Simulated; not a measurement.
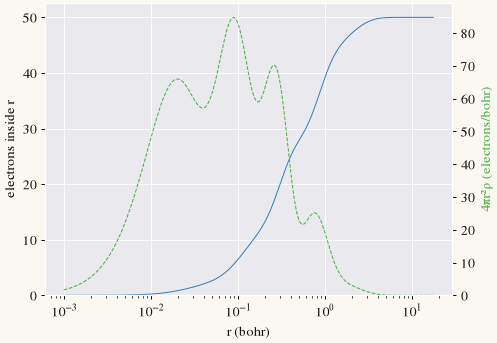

System: Sb⁺ (Z = 51, 50 electrons), configuration [Kr] 4d10 5s2 5p2 (high spin). Level of theory: scalar-relativistic Kohn-Sham, PBE, spin-polarised, spherical densities, finite nucleus. Computed with the in-house radial solver.

The plot shows the number of electrons inside radius r (solid) and the radial density 4πr²ρ (dashed).

Q: Read the plot.

Answer: The count levels off at 50 electrons. Half of them lie within 0.399 bohr, 90 % within 1.50 bohr and 99 % within 3.43 bohr. The radial density has minima at 0.0390, 0.169 and 0.546 bohr, where the count stands at 2.0, 11.2 and 28.9; these part the shells that the density resolves.

The run behind this took 0.26 s (wall time) on one thread (processor not recorded).
